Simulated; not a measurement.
# LiF with a Li vacancy: spectral function in the small cell's zone

Wanted: the spectral function A(k,E) of LiF with a Li vacancy along the parent's path.

Main program and level: unnamed code; DFT, r2SCAN, plane-wave PAW, default files, scalar-relativistic.

## (1) The host crystal

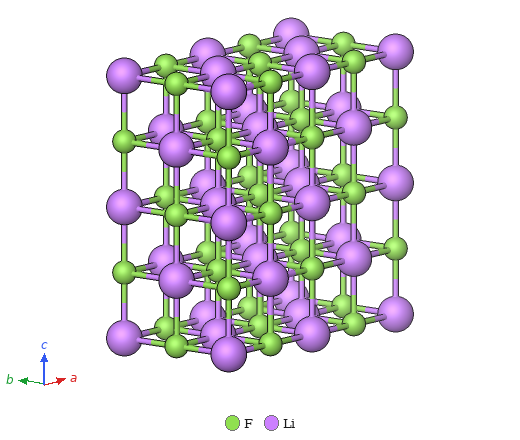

Start, viewed from a free direction; fluorine green, lithium purple. 2×1×2 cells are drawn. This picture shows the conventional cell, with its axes. Some periodic images of atoms are drawn too.

As a file:

```cif
data_structure
_symmetry_space_group_name_H-M 'P 1'
_symmetry_Int_Tables_number 1
_cell_length_a 2.8482
_cell_length_b 2.8482
_cell_length_c 2.8482
_cell_angle_alpha 60.000
_cell_angle_beta 60.000
_cell_angle_gamma 60.000
_cell_volume 16.34
loop_
_atom_site_label
_atom_site_type_symbol
_atom_site_fract_x
_atom_site_fract_y
_atom_site_fract_z
_atom_site_occupancy
F1 F 0.50000 0.50000 0.50000 1
Li2 Li 0.00000 0.00000 0.00000 1
```

## (2) The host crystal

The perfect host is the reference for the supercell.

input.yaml

```yaml
crystal:
  lattice:
    - [0.0, 2.014, 2.014]
    - [2.014, 0.0, 2.014]
    - [2.014, 2.014, 0.0]
  atoms:
    - { symbol: F, position: [0.5, 0.5, 0.5] }
    - { symbol: Li, position: [0.0, 0.0, 0.0] }
kpoints:
  mp_grid: { grid: [10, 10, 10] }
scf:
  occupations: { method: fermi_dirac, width: 0.02 }
  n_extra_bands: 4
hamiltonian:
  xc: r2scan
  pseudopotentials: { kind: paw }
output:
  forces: true
  stress: true
```

Started as:

```sh
$ dft run input.yaml --threads 8 --pin off --max-ram 12288MiB --backend cpu --events-out ev --progress --plain --runs-dir out
```

Numbers of over 12 decimals in the logs are rounded to 6 here.

Output:

```text
scf.n_extra_bands = 4 over 5 filled bands (N_el = 10.0): the run solves 9 bands
Engine: dft, aarch64-unknown-linux-gnu
Pseudopotentials: kind: paw
Pseudopotential: F, paw, valence charge 7, recommended cutoff 500 eV (meta_gga), F.paw
Pseudopotential: Li, paw, valence charge 3, recommended cutoff 500 eV (meta_gga), Li.paw
Functional definition: r2SCAN
  parameter k0 = 0.174
  parameter k1 = 0.065
  parameter a1 = 4.9479
  exchange = r2scan_x(k0 = k0, k1 = k1, a1 = a1)
  correlation = r2scan_c
Crystal: 2 atoms, lattice volume = 16.338 Å³
Basis set: ecut = 500 eV, 411 PW (Γ), exchange–correlation on 96×96×96 points (64 copies of the dense FFT grid, shifted against one another)
Bands: 9, of which v1, the nominal top of the filled ones, is band 5 counted from 1 (4 counted from 0)
Symmetry: 48 space group operations
Space group: Fm-3m (ITA 225), of the structure as read, at distance tolerance 2.5e-5 Å
k-points: 47 of 1000
Non-local potential: F, projectors of the file, l = 0: 2, l = 1: 2, l = 2: 1
Non-local potential: Li, projectors of the file, l = 0: 3, l = 1: 2, l = 2: 1
PAW form: soft (Blöchl's): semilocal exchange-correlation on the pseudo side does not see the compensation charge
PAW frozen core: F, regenerated for the run's functional (the file was generated under x = pbe(κ = 0.804, μ = 0.219515), c = pbe(β = 0.066725))
PAW one-centre angular grid: F, 302 points (default); XC on 160 Gauss nodes
PAW one-centre angular grid: Li, 302 points (default); XC on 327 of its mesh's 2665 points in the sphere
Initial density: superposition of atomic densities (neutral atoms: chi_scale 0, normalization atom), corrected by the library's trained network
Initial wavefunctions: pseudopotential atomic-orbital guess
Functional: x = r2scan, c = r2scan; τ floored in thin density (d = 2e-4 eV/Å³)
SCF iter   1: F=—  HF=-1018.286095 eV  |F-HF|=—  |Δ(HF+E_count)|=         —  Δρ=7.53e-3  dr2=8.28e-3  dr2_τ=3.28e-2  ethr=1.77e-3  ⟨swp⟩=5.9  Hψ=2714  notcnv=0
preconditioner: auto → none  [insulator: Δε(μ)=10.226 eV  Ē_g=24.531 eV  σ=0.020 eV  W_gap=1.00  n_scr=0 (ndim 8)  ℏωp=26.0 eV  f_vac=0.000  D(μ)=0.00/eV (n_scr^D=0)  ε∞_Penn≈2.1]
SCF iter   2: F=—  HF=-1018.328949 eV  |F-HF|=—  |Δ(HF+E_count)|=   4.29e-2  Δρ=4.43e-3  dr2=7.86e-4  dr2_τ=2.92e-4  ethr=8.28e-5  ⟨swp⟩=3.0  Hψ=1353  notcnv=0
SCF iter   3: F=—  HF=-1018.328879 eV  |F-HF|=—  |Δ(HF+E_count)|=   7.07e-5  Δρ=1.49e-3  dr2=1.68e-4  dr2_τ=2.86e-5  ethr=7.86e-6  ⟨swp⟩=2.4  Hψ=757  notcnv=0
SCF iter   4: F=—  HF=-1018.328847 eV  |F-HF|=—  |Δ(HF+E_count)|=   3.13e-5  Δρ=6.06e-4  dr2=2.59e-5  dr2_τ=4.12e-6  ethr=1.68e-6  ⟨swp⟩=1.0  Hψ=423  notcnv=0
SCF iter   5: F=—  HF=-1018.328842 eV  |F-HF|=—  |Δ(HF+E_count)|=   4.81e-6  Δρ=1.26e-4  dr2=9.09e-7  dr2_τ=1.90e-7  ethr=2.59e-7  ⟨swp⟩=1.0  Hψ=423  notcnv=0
SCF iter   6: F=-1018.328842 eV  HF=-1018.328842 eV  |F-HF|=1.61e-8  |Δ(HF+E_count)|=   2.57e-8  Δρ=1.65e-5  dr2=1.11e-8  dr2_τ=3.92e-9  ethr=1.00e-9  ⟨swp⟩=3.6  Hψ=1121  notcnv=0
SCF 1 converged in 6 iterations: F = -1018.328842 eV  dr2 = 1.11e-8
  greatest PAW one-centre occupation: 0.999 electrons in one spin orbital (limit 2), on the Li atom at site 1 (counted from 0), in its partial waves of l = 0
SCF converged after 6 iterations
Free energy (F): -1018.328842 eV
Harris-Foulkes:  -1018.328842 eV  (|F-HF|=1.61e-8)
Internal energy: -1018.328842 eV  (E = F + TS)
E sigma→0 (E₀):  -1018.328842 eV
Fermi energy:    5.426697 eV
--- Per-component energies (eV) ---
  E_band       = -128.341308
  E_kinetic    = 232.165374
  E_local      = -642.723113  (includes V_loc(G=0)·N_el)
  E_nonlocal   = 39.630691
  E_hartree    = 225.860855
  E_xc         = -91.060769
  E_vxc        = -133.244452  (∫ρ·V_xc dr)
  E_paw        = -225.041836  (= ΣΔE_a)
  E_vpaw       = -85.590894  (= ΣTr[D̂ρ^β])
  E_aug_tail   = 0.001033  (compensation charges beyond the density's cutoff)
  E_vtau       = 9.697680  (kinetic-family band-sum trace: ∫τ·v_τ [+ j·A + Jᵃ·Aᵃ] dr)
  E_ewald      = -557.129686
  E_core_change = -0.031392  (= ΣΔE_core)
  E_smearing   = -0.000000  (= −TS)
  E_closure    = -0.000000  (closes the sum)
  Σ components = -1018.328842   (vs F -1018.328842, Δ=0.00e0)
--- Forces (eV/Å), atoms counted from 1 ---
  atom   1  F      0.00000000    -0.00000000     0.00000000
  atom   2  Li    -0.00000000     0.00000000    -0.00000000
  max |Σ_I F_I| component: 4.80e-29 eV/Å
--- Stress (GPa, compression-positive) ---
       -2.061811      -0.000000       0.000000
        0.000000      -2.061811      -0.000000
        0.000000      -0.000000      -2.061811
  P = ⅓ Tr σ = -2.0618 GPa (-20.618 kbar)
```

The job ended after 0.7 s (8 threads of Arm Neoverse N1, shared host; peak memory 0.32 GiB; 3.1 s of CPU time).

This step gave:

```
free energy         : -1018.3288 eV
Fermi energy        : 5.427 eV
gap by band count   : 10.06 eV
symmetry operations : 48
pressure            : -2.062 GPa
```

At -2.1 GPa the cell is away from the equilibrium volume of this level: left free, it would shrink.

## (3) Relaxing the atoms

System of this step: Li11F12. The cell holds 23 atoms: 12 F and 11 Li. Its edges and angles: a = 5.696 Å, b = 5.696 Å, c = 6.369 Å, α = 77.1°, β = 77.1°, γ = 90.0°. It derives from LiF. How the cell was made: vacancy; removed: Li. Nearest the centre at fractional (0.000, 0.500, 0.000): F7 at 2.01 Å, F6 at 2.01 Å, F11 at 2.01 Å, F2 at 2.01 Å, F8 at 2.01 Å, F5 at 2.01 Å, Li22 at 2.85 Å, Li13 at 2.85 Å.

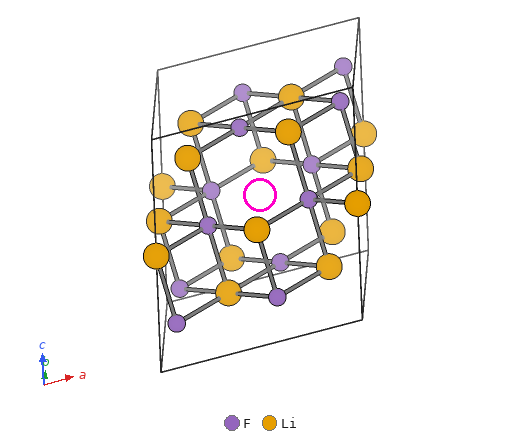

The cell of this step (fluorine purple, lithium orange). A ring marks the centre wherever it is empty. Some periodic images of atoms are drawn too.

Atoms near a foreign or missing neighbour move off the ideal sites, so they are relaxed first.

input.yaml

```yaml
crystal:
  lattice:
    - [-4.028, 0.0, 4.028]
    - [-4.028, 0.0, -4.028]
    - [-2.014, -6.042, 0.0]
  atoms:
    - { symbol: F, position: [0.4166666667, 0.4166666667, 0.3333333333] }
    - { symbol: F, position: [0.25, 0.25, 0.0], spin: 0.3 }
    - { symbol: F, position: [0.0833333333, 0.0833333333, 0.6666666667] }
    - { symbol: F, position: [0.4166666667, 0.9166666667, 0.3333333333] }
    - { symbol: F, position: [0.25, 0.75, 0.0], spin: 0.3 }
    - { symbol: F, position: [0.0833333333, 0.5833333333, 0.6666666667], spin: 0.3 }
    - { symbol: F, position: [0.9166666667, 0.4166666667, 0.3333333333], spin: 0.3 }
    - { symbol: F, position: [0.75, 0.25, 0.0], spin: 0.3 }
    - { symbol: F, position: [0.5833333333, 0.0833333333, 0.6666666667] }
    - { symbol: F, position: [0.9166666667, 0.9166666667, 0.3333333333] }
    - { symbol: F, position: [0.75, 0.75, 0.0], spin: 0.3 }
    - { symbol: F, position: [0.5833333333, 0.5833333333, 0.6666666667] }
    - { symbol: Li, position: [0.3333333333, 0.8333333333, 0.6666666667], spin: 0.3 }
    - { symbol: Li, position: [0.1666666667, 0.6666666667, 0.3333333333], spin: 0.3 }
    - { symbol: Li, position: [0.3333333333, 0.3333333333, 0.6666666667], spin: 0.3 }
    - { symbol: Li, position: [0.1666666667, 0.1666666667, 0.3333333333], spin: 0.3 }
    - { symbol: Li, position: [0.0, 0.0, 0.0], spin: 0.3 }
    - { symbol: Li, position: [0.8333333333, 0.8333333333, 0.6666666667], spin: 0.3 }
    - { symbol: Li, position: [0.6666666667, 0.6666666667, 0.3333333333], spin: 0.3 }
    - { symbol: Li, position: [0.5, 0.5, 0.0], spin: 0.3 }
    - { symbol: Li, position: [0.8333333333, 0.3333333333, 0.6666666667], spin: 0.3 }
    - { symbol: Li, position: [0.6666666667, 0.1666666667, 0.3333333333], spin: 0.3 }
    - { symbol: Li, position: [0.5, 0.0, 0.0] }
magnetization:
  spin_polarized: true
kpoints:
  mp_grid: { grid: [4, 4, 4] }
scf:
  occupations: { method: fermi_dirac, width: 0.02 }
  n_extra_bands: 17
hamiltonian:
  xc: r2scan
  pseudopotentials: { kind: paw }
output:
  forces: true
relax:
  f_tol: 0.04
  max_steps: 40
```

Output:

```text
Warning: the band count 76 (scf.n_extra_bands) hosts the net moment |M| = 4.8000 μB (N_el = 117) but caps the reachable moment at 2·n_bands − N_el = 35.0000 μB, below the 84 bands that the automatic rule leaves for it — a moment growing past the seed, or the majority channel's smearing tail, pins there with fewer empty majority states than that count leaves; raise or omit scf.n_extra_bands unless the cap is intended
[...]
Crystal: 23 atoms, lattice volume = 196.060 Å³
Basis set: ecut = 500 eV, 5015 PW (Γ), exchange–correlation on 180×180×192 points (64 copies of the dense FFT grid, shifted against one another)
Bands: 76, of which v1, the nominal top of the filled ones, is band 59 counted from 1 (58 counted from 0)
Symmetry: 4 space group operations
[...]
k-points: 24 of 64
[...]
Starting moments: Σ|m| = 4.8 μB on 16 of 23 sites
[...]
SCF iter   1: F=—  HF=-12004.129660 eV  |F-HF|=—  |Δ(HF+E_count)|=         —  Δρ=5.97e-2 (↑2.29e-2 ↓5.97e-2)  dr2=5.08e0  dr2_τ=8.11e-2  dr2_m=2.02e0  M=1.000 μB ∫|m|=1.198 μB  β_m=0.30  ethr=3.10e-3  ⟨swp⟩=7.5  Hψ=15114  notcnv=0  defer=103
[...]
spin=Collinear: Kerker preconditioning applied to the charge; magnetization (m = ρ↑ − ρ↓) channel mixes plain (no charge-response kernel on spin).
SCF iter   2: F=—  HF=-12006.204393 eV  |F-HF|=—  |Δ(HF+E_count)|=    2.07e0  Δρ=4.31e-2 (↑1.54e-2 ↓4.31e-2)  dr2=3.14e0  dr2_τ=3.54e-2  dr2_m=9.80e-1  M=1.000 μB ∫|m|=1.177 μB  β_m=0.30  ethr=3.10e-3  ⟨swp⟩=2.0  Hψ=4565  notcnv=0  defer=478  κ⁻¹=1.0e0(r=1)
[...]
SCF iter   8: F=—  HF=-12007.246677 eV  |F-HF|=—  |Δ(HF+E_count)|=   2.57e-2  Δρ=3.97e-3 (↑2.86e-3 ↓3.97e-3)  dr2=1.02e-2  dr2_τ=5.68e-4  dr2_m=1.87e-2  M=1.000 μB ∫|m|=1.072 μB  β_m=1.20  ethr=1.47e-5  ⟨swp⟩=2.6  Hψ=7011  notcnv=0  defer=479
[...]
spin-set hold released at iteration 8 (site moments contracting): the magnetisation degrees of freedom join the quasi-Newton model from the next iteration; the mixer history was flushed
SCF iter   9: F=—  HF=-12007.249011 eV  |F-HF|=—  |Δ(HF+E_count)|=   2.33e-3  Δρ=1.14e-3 (↑1.14e-3 ↓1.10e-3)  dr2=7.07e-3  dr2_τ=5.75e-5  dr2_m=5.81e-4  M=1.000 μB ∫|m|=1.081 μB  β_m=1.20  ethr=8.69e-6  ⟨swp⟩=2.2  Hψ=6087  notcnv=0  defer=479  κ⁻¹=1.0e0(r=1)
[...]
SCF iter  19: F=-12007.264402 eV  HF=-12007.264389 eV  |F-HF|=1.33e-5  |Δ(HF+E_count)|=   2.95e-5  Δρ=2.17e-5 (↑2.07e-5 ↓2.17e-5)  dr2=2.89e-6  dr2_τ=4.84e-8  dr2_m=2.38e-8  M=1.000 μB ∫|m|=1.085 μB  ethr=1.03e-8  ⟨swp⟩=2.1  Hψ=6666  notcnv=0
SCF 1 converged in 19 iterations: F = -12007.264402 eV  dr2 = 2.89e-6
[...]
relax step   1: F+E_penalty+E_count = -12007.26440221 eV  Δ(F+E_penalty+E_count) = +0.000e0 eV  max|allowed force component| = 5.959e-1 eV/Å  Δτ_max = 0.0000 Å  (19 SCF iters, dr2 threshold 4.00e-5 eV, accepted)
[...]
Starting moments: Σ|m| = 4.8 μB on 16 of 23 sites; this step starts from the density that it was given
[...]
iter 1 solved again at ethr=4.02e-4 eV; its pass at ethr=3.10e-3 eV (dr2=4.70e-1 eV) is discarded
[...]
SCF iter  14: F=-12007.424212 eV  HF=-12007.424212 eV  |F-HF|=2.57e-7  |Δ(HF+E_count)|=   1.96e-6  Δρ=1.66e-5 (↑1.39e-5 ↓1.66e-5)  dr2=2.09e-6  dr2_τ=2.92e-8  dr2_m=2.93e-8  M=1.000 μB ∫|m|=1.086 μB  ethr=7.28e-9  ⟨swp⟩=3.0  Hψ=8155  notcnv=0
SCF 2 converged in 14 iterations: F = -12007.424212 eV  dr2 = 2.09e-6
relax step   2: F+E_penalty+E_count = -12007.42421191 eV  Δ(F+E_penalty+E_count) = -1.598e-1 eV  max|allowed force component| = 2.502e-1 eV/Å  Δτ_max = 0.0724 Å  (14 SCF iters, dr2 threshold 2.22e-5 eV, accepted)
SCF iter   1: F=—  HF=-12007.342614 eV  |F-HF|=—  |Δ(HF+E_count)|=         —  Δρ=8.94e-3 (↑1.76e-3 ↓8.94e-3)  dr2=1.61e-1  dr2_τ=1.36e-1  dr2_m=3.36e-2  M=0.999 μB ∫|m|=1.111 μB  β_m=1.20  ethr=1.82e-3  ⟨swp⟩=4.8  Hψ=7931  notcnv=0  defer=489
[...]
SCF iter  15: F=-12007.467776 eV  HF=-12007.467776 eV  |F-HF|=1.79e-7  |Δ(HF+E_count)|=   2.35e-7  Δρ=1.32e-5 (↑1.19e-5 ↓1.32e-5)  dr2=1.14e-6  dr2_τ=1.38e-8  dr2_m=1.18e-8  M=1.000 μB ∫|m|=1.085 μB  ethr=1.74e-9  ⟨swp⟩=2.3  Hψ=6694  notcnv=0
SCF 3 converged in 15 iterations: F = -12007.467776 eV  dr2 = 1.14e-6
relax step   3: F+E_penalty+E_count = -12007.46777625 eV  Δ(F+E_penalty+E_count) = -4.356e-2 eV  max|allowed force component| = 5.861e-2 eV/Å  Δτ_max = 0.0375 Å  (15 SCF iters, dr2 threshold 3.91e-6 eV, accepted)
[...]
relax step   4: F+E_penalty+E_count = -12007.47145381 eV  Δ(F+E_penalty+E_count) = -3.678e-3 eV  max|allowed force component| = 5.648e-2 eV/Å  Δτ_max = 0.0261 Å  (19 SCF iters, accepted)
SCF iter   1: F=—  HF=-12007.464742 eV  |F-HF|=—  |Δ(HF+E_count)|=         —  Δρ=3.26e-3 (↑5.88e-4 ↓3.26e-3)  dr2=2.36e-2  dr2_τ=1.66e-2  dr2_m=4.59e-3  M=1.000 μB ∫|m|=1.090 μB  β_m=1.20  ethr=2.02e-4  ⟨swp⟩=4.0  Hψ=6992  notcnv=0  defer=494
[...]
SCF iter  18: F=-12007.473936 eV  HF=-12007.473936 eV  |F-HF|=1.08e-9  |Δ(HF+E_count)|=   2.09e-9  Δρ=6.09e-7 (↑5.26e-7 ↓6.09e-7)  dr2=4.33e-9  dr2_τ=4.09e-11  dr2_m=6.17e-11  M=1.000 μB ∫|m|=1.085 μB  ethr=1.52e-11  ⟨swp⟩=2.0  Hψ=6664  notcnv=0
SCF 5 converged in 18 iterations: F = -12007.473936 eV  dr2 = 4.33e-9
relax step   5: F+E_penalty+E_count = -12007.47393642 eV  Δ(F+E_penalty+E_count) = -2.483e-3 eV  max|allowed force component| = 6.751e-3 eV/Å  Δτ_max = 0.0132 Å  (18 SCF iters, accepted)
[...]
SCF iter   2: F=-12007.473936 eV  HF=-12007.473936 eV  |F-HF|=1.30e-9  |Δ(HF+E_count)|=  1.40e-10  Δρ=4.74e-7 (↑4.21e-7 ↓4.74e-7)  dr2=3.75e-9  dr2_τ=1.67e-11  dr2_m=2.22e-11  M=1.000 μB ∫|m|=1.085 μB  ethr=3.70e-12  ⟨swp⟩=2.0  Hψ=6011  notcnv=0
SCF 6 converged in 2 iterations: F = -12007.473936 eV  dr2 = 3.75e-9
SCF converged after 2 iterations
Stability not checked: this state was not tested for a lower state beside it, because the mixer in use, unlike msr1, does not test its closes by its own steps (another_mixer; see scf.mixing.algorithm and scf.lower_state_search)
Magnetization: 1.0000 μB (59.0000 up, 58.0000 down)
Absolute magnetization: 1.0852 μB (∫|ρ↑−ρ↓|, with the PAW one-centre terms)
[...]
Per-site moments (μB) at R_I (Å): [(0.031280, 0.825098), (0.127328, 0.796866), (0.031280, 0.825098), (0.048470, 0.831518), (0.123665, 0.795931), (0.129410, 0.813236), (0.129410, 0.813236), (0.123665, 0.795931), (0.048470, 0.831518), (0.031280, 0.825098), (0.127328, 0.796866), (0.031280, 0.825098), (-0.000683332, 0.819881), (-0.000720704, 0.805148), (-0.00077232, 0.818369), (-0.00077232, 0.818369), (-0.000970177, 0.825098), (-0.00077232, 0.818369), (-0.00077232, 0.818369), (-0.000970177, 0.825098), (-0.000720704, 0.805148), (-0.000683332, 0.819881), (-0.000398416, 0.795931)]
Free energy (F): -12007.473936 eV
[...]
Internal energy: -12007.456993 eV  (E = F + TS)
E sigma→0 (E₀):  -12007.465465 eV
Entropy (-TS):   -0.016943 eV (-0.737 meV/atom)
Fermi energy:    -0.028420 eV
[...]
--- Forces (eV/Å), atoms counted from 1 ---
  atom   1  F     -0.00068674     0.00006440     0.00139428
  atom   2  F      0.00000000     0.00000000     0.00574616
  atom   3  F      0.00068674    -0.00006440     0.00139428
  atom   4  F     -0.00342434     0.00341117     0.00000000
  atom   5  F     -0.00541785     0.00277304     0.00000000
  atom   6  F     -0.00674973     0.00177963     0.00000000
  atom   7  F      0.00674973    -0.00177963     0.00000000
  atom   8  F      0.00541785    -0.00277304     0.00000000
  atom   9  F      0.00342434    -0.00341117     0.00000000
  atom  10  F     -0.00068674     0.00006440    -0.00139428
  atom  11  F      0.00000000     0.00000000    -0.00574616
  atom  12  F      0.00068674    -0.00006440    -0.00139428
  atom  13  Li     0.00319695     0.00196841     0.00000000
  atom  14  Li     0.00215571    -0.00393697     0.00000000
  atom  15  Li    -0.00079222    -0.00000153    -0.00076345
  atom  16  Li     0.00079222     0.00000153    -0.00076345
  atom  17  Li     0.00000000     0.00000000     0.00000000
  atom  18  Li    -0.00079222    -0.00000153     0.00076345
  atom  19  Li     0.00079222     0.00000153     0.00076345
  atom  20  Li     0.00000000     0.00000000     0.00000000
  atom  21  Li    -0.00215571     0.00393697     0.00000000
  atom  22  Li    -0.00319695    -0.00196841     0.00000000
  atom  23  Li     0.00000000     0.00000000     0.00000000
  max |Σ_I F_I| component: 1.30e-18 eV/Å
--- Relaxed structure (5 steps of the walk, 5 accepted, 0 SCFs on fresh bases) ---
  F+E_penalty+E_count = -12007.47393642 eV   max|allowed force component| = 6.751e-3 eV/Å
  atoms:
    - { symbol: F, position: [0.417799, 0.417123, 0.331055] }
    - { symbol: F, position: [0.260204, 0.239796, 0] }
    - { symbol: F, position: [0.082877, 0.082201, 0.668945] }
    - { symbol: F, position: [0.415932, 0.915932, 0.335551] }
    - { symbol: F, position: [0.261109, 0.761109, -0.00246491] }
    - { symbol: F, position: [0.086002, 0.586002, 0.649548] }
    - { symbol: F, position: [0.913998, 0.413998, 0.350452] }
    - { symbol: F, position: [0.738891, 0.238891, 0.00246491] }
    - { symbol: F, position: [0.584068, 0.084068, 0.664449] }
    - { symbol: F, position: [0.917123, 0.917799, 0.331055] }
    - { symbol: F, position: [0.739796, 0.760204, 0] }
    - { symbol: F, position: [0.582201, 0.582877, 0.668945] }
    - { symbol: Li, position: [0.328691, 0.828691, 0.669143] }
    - { symbol: Li, position: [0.165275, 0.665275, 0.319947] }
    - { symbol: Li, position: [0.327643, 0.336252, 0.671809] }
    - { symbol: Li, position: [0.163748, 0.172357, 0.328191] }
    - { symbol: Li, position: [0, 0, 0] }
    - { symbol: Li, position: [0.836252, 0.827643, 0.671809] }
    - { symbol: Li, position: [0.672357, 0.663748, 0.328191] }
    - { symbol: Li, position: [0.5, 0.5, 0] }
    - { symbol: Li, position: [0.834725, 0.334725, 0.680053] }
    - { symbol: Li, position: [0.671309, 0.171309, 0.330857] }
    - { symbol: Li, position: [0.5, 0.0, 0] }
```

It took 2.9 min on 8 threads; peak memory 1.9 GiB.

(Part 1 of 2 ends here.)

[Logs are printed without paths, hosts, clocks, repeated set-up lines and the standing remarks that a program may print on its own settings, such as how far it seeks lower states.]

[Hosts, paths, dates, database ids (printed as entryN), source tags and the programs' standing remarks are cut or masked in the printed files.]

[Maps of the electrostatic potential energy from the program leave out the sawtooth potential of an applied field or a dipole correction, so their vacuum need not be flat; work functions include it.]
